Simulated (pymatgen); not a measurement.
# Powder pattern of Zr₂Cu

Zr₂Cu, tetragonal, space group I4/mmm (No. 139); a = 3.220 Å and c = 11.183 Å. This is a computed pattern, not a measured one: kinematic neutron intensities for neutrons of 2.0775 Å from 10° to 150°, with a B factor of 0.9 Å², nuclear scattering alone. Lines under 1 % of the strongest are left out.

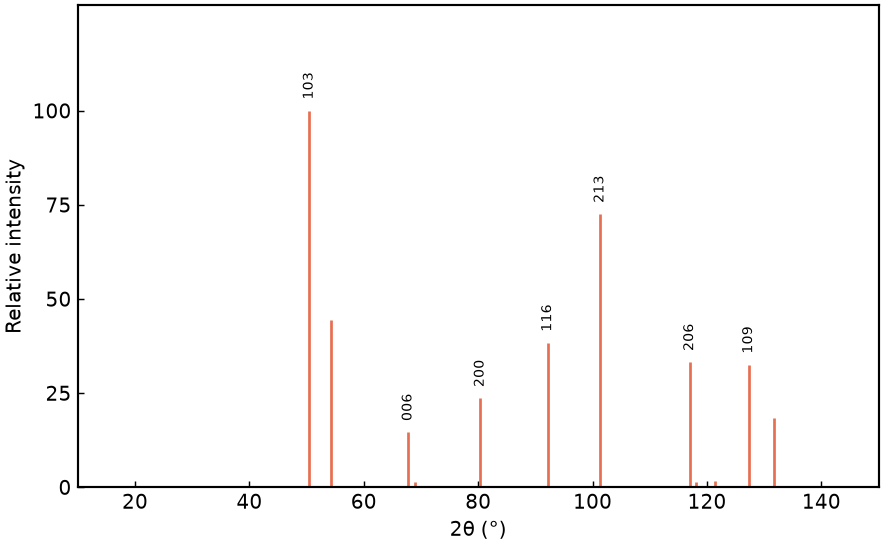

The strongest line is (103) at 2θ = 50.46°, which by Bragg's law belongs to a spacing of 2.437 Å. The next strongest, (213) at 101.29°, reaches 73 % of it. No line with an odd h + k + l appears, since the cell is body-centred.

The nine strongest lines:

| 2θ (°) | d (Å) | hkl | planes | relative intensity |
| --- | --- | --- | --- | --- |
| 50.46 | 2.437 | 103 | 8 | 100 |
| 54.28 | 2.277 | 110 | 4 | 44 |
| 67.74 | 1.864 | 006 | 2 | 15 |
| 80.35 | 1.610 | 200 | 4 | 24 |
| 92.14 | 1.442 | 116 | 8 | 38 |
| 101.29 | 1.343 | 213 | 16 | 73 |
| 116.97 | 1.218 | 206 | 8 | 33 |
| 127.28 | 1.159 | 109 | 8 | 33 |
| 131.66 | 1.139 | 220 | 4 | 18 |

The run (pymatgen, neutron powder pattern, Zr2Cu) took 2.2 s on 1 thread of Arm Neoverse N1, shared host.
